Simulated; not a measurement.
Single-point calculation, with input and output: C2H5O (charge +1)

C2H5O, charge +1, computed with RKS wB97M-V/def2-TZVPP.

The geometry comes from this level: PBE0-D4/def2-TZVP.

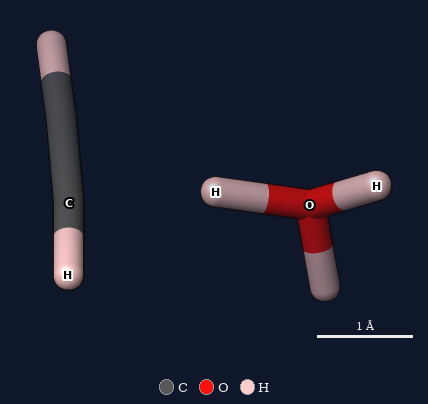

Fig. 1: The input geometry (stick view, seen at a tilt). Bond lengths as drawn: C–C 1.20 Å, C–H 1.07 Å and H–O 0.97 to 1.07 Å.

Input file:
```yaml
crystal:
  periodic: [false, false, false]
  atoms:
    - {symbol: C, position_ang: [0.051434, -0.999078, 1.065442]}
    - {symbol: C, position_ang: [0.860622, -0.122798, 1.225873]}
    - {symbol: O, position_ang: [-0.335332, 0.705102, -1.172392]}
    - {symbol: H, position_ang: [-0.154120, 0.222390, -1.996238]}
    - {symbol: H, position_ang: [-1.235224, 1.072114, -1.162898]}
    - {symbol: H, position_ang: [1.592293, 0.639775, 1.401227]}
    - {symbol: H, position_ang: [-0.065071, 0.175534, -0.281767]}
    - {symbol: H, position_ang: [-0.643491, -1.810348, 0.987385]}
basis:
  gaussian: {orbitals: def2-TZVPP}
total_charge: 1
hamiltonian: {xc: {name: wB97M-V}}
```

Machine: 2 threads of Arm Neoverse V1, 95 GiB of memory available, shared host.

Launch command:
```bash
dft run in.yaml --threads 2 --pin off --events-out ev --progress --plain --max-ram 4352MiB
```

What the program printed:
```
Functional definition: wB97M-V
  name "wB97M-V"
  cite "Mardirossian & Head-Gordon, J. Chem. Phys. 144, 214110 (2016) doi:10.1063/1.4952647"
  cite "Becke, J. Chem. Phys. 107, 8554 (1997) doi:10.1063/1.475007"
  cite "Vydrov & Van Voorhis, J. Chem. Phys. 133, 244103 (2010) doi:10.1063/1.3521275"
  # Of w^i u^j: cxij and so on, Table III.
  parameter omega = 0.3/bohr
  parameter cx = 0.15
  parameter cx01 = 1.007
  parameter cx10 = 0.259
  parameter css00 = 0.443
  parameter css04 = -1.437
  parameter css10 = -4.535
  parameter css20 = -3.390
  parameter css43 = 4.278
  parameter cos00 = 1.000
  parameter cos10 = 1.358
  parameter cos20 = 2.924
  parameter cos21 = -8.812
  parameter cos60 = -1.390
  parameter cos61 = 9.142
  parameter b = 6.0
  parameter c = 0.01
  gx(w, u) = 1 - cx + cx01*u + cx10*w
  gss(w, u) = css00 + css04*u^4 + css10*w + css20*w^2 + css43*w^4*u^3
  gos(w, u) = cos00 + cos10*w + (cos20 + cos21*u)*w^2 + (cos60 + cos61*u)*w^6
  exchange = spin_sum(e_x_unif_sr(omega)*gx(b97_w, b97_u_x)) + cx*exact_x_sr(omega) + exact_x_lr(omega)
  correlation = spin_sum(e_c_pw_mod_same_spin*gss(b97_w, b97_u_same))
      + integral(e_c_pw_mod_opposite_spin*gos(b97_w_opposite, b97_u_opposite)) + vv10(b, c)
806 factors; their error is unknown
210 factors; integrals over basis functions are off by at most 9.8e-6 eV
mean field evaluation 1: about -4183.8994 eV, gradient 7.1e1 eV
mean field evaluation 2: about -4186.9198 eV, gradient 5.9e1 eV
mean field evaluation 4: about -4192.3194 eV, gradient 1.5e0 eV
mean field evaluation 8: about -4192.3314 eV, gradient 1.1e-2 eV
mean field evaluation 16: about -4192.3302 eV, gradient 1.2e-5 eV
mean field -4192.33015056 eV, -154.0652913695 hartree, gradient 1.2e-5 eV, S^2 0.000000; 0 other end points of the search recorded, 0 dependent functions left out
reference -4192.33018850 eV, -154.0652927637 hartree; 12, 12 occupied and 151, 151 virtual orbitals, 806 factors
Total energy: -4192.33018850 eV, -154.0652927637 hartree
```

Results in brief:

- outcome: converged
- total energy: −4192.3302 eV
- SCF solution under orbital rotations: stable
- wall time: 5.5 s (CPU time 10 s)
- peak memory: 0.32 GiB
